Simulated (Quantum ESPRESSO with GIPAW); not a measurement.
# Rb₂NaYF₆: ¹⁹F shift tensor and powder pattern

Rb₂NaYF₆ (space group Fm3̄m, No. 225). GIPAW with PBEsol, as programmed for Quantum ESPRESSO, gave the shielding tensors, after the atoms had been relaxed in the given cell. Shifts (zero: CFCl₃) follow from the shieldings by a line fitted to 14 measured values of other solids, which scatter about it by 7.1 ppm. The plot shows what the F site would give in a powder that doesn't spin, from the shielding tensor alone; couplings to other nuclei are left out, and 2.9 ppm of broadening is added. The tensor is scaled by the slope of the line, as the shift is.

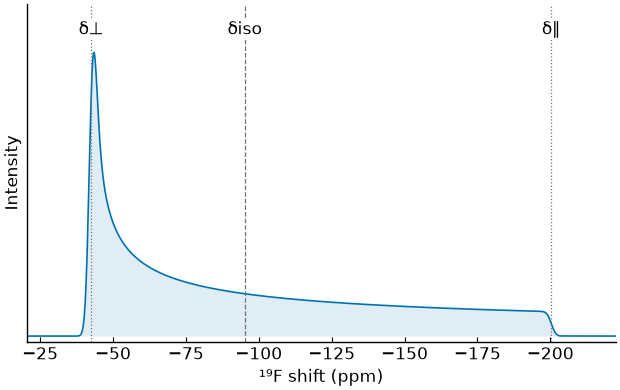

Each F atom has one Y, one Na and four Rb at 2.16 to 3.15 Å. Two of the three principal shifts coincide, so the pattern has one high edge at δ⊥ = −42.5 ppm, where the field lies across the unique axis, and runs out at δ∥ = −200.4 ppm, where it lies along it. Far more crystallites have the axis across the field than along it, which is why the edge at δ⊥ is the high one. The span is 157.9 ppm and the skew 1.00. Fast spinning at the magic angle would gather all this into one line at the mean, −95.1 ppm.

Values given without a source come from calculations.

Measured cost of this study's runs, whether or not they are used above (PBEsol, Rb2NaYF6, 10 atoms, k-mesh 3×3×3, cutoff 75 Ry), all on 4 MPI ranks of Arm Neoverse V1, shared host:

| program | run | wall time |
| --- | --- | --- |
| Quantum ESPRESSO's pw.x | SCF | 45 s |
| Quantum ESPRESSO's gipaw.x | NMR shieldings | 7 min |

Each time is that of one step. Some steps read the files of earlier runs, which need not all be listed here.

[This study's Quantum ESPRESSO runs used a patched development version (8.0dev).]
